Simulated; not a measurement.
# Infrared and Raman spectrum of SrC₂ from first principles

SrC₂, tetragonal, space group I4/mmm (No. 139), with a = 3.987 Å and c = 6.677 Å. Zone-centre modes computed with LDA by linear response. Each line is drawn with a width of 12 cm⁻¹, chosen for the plot; the lines are those of transverse modes, and the longitudinal ones of polar modes lie higher.

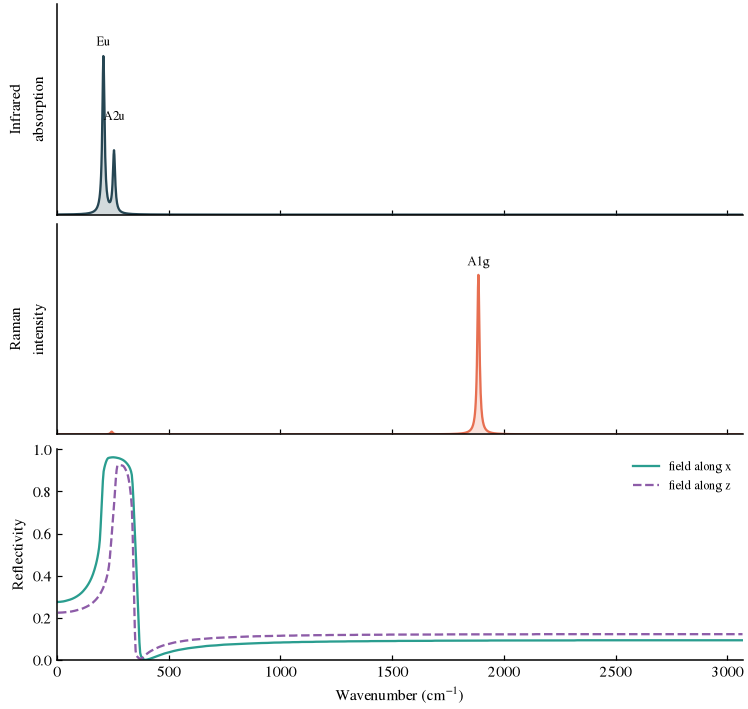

The primitive cell has three atoms, so there are 6 optical modes at the zone centre; they fall on four frequencies. The strongest infrared line is the Eu one at 208.5 cm⁻¹. In the Raman spectrum the A1g mode at 1886.1 cm⁻¹ stands out. No mode appears in both spectra, as must be in a crystal with inversion symmetry. With the field along x more than 80 % of the light is reflected from about 205 to 340 cm⁻¹: the reststrahlen band. The reflectivity treats each mode as an oscillator whose damping is assumed to be 2 % of its frequency.

```
frequency (cm⁻¹)  modes  symmetry  infrared (strongest = 100)  Raman (strongest = 100)
           208.5      2        Eu                         100                        0
           245.4      2        Eg                           0                      1.7
           255.8      1       A2u                          39                        0
          1886.1      1       A1g                           0                      100
```

The run (DFPT phonons and Raman tensors, LDA, SrC2, 3 atoms, k-mesh 8×8×8, cutoff 1006.8 eV) took 3.5 min on 8 threads of Arm Neoverse V1, shared host.
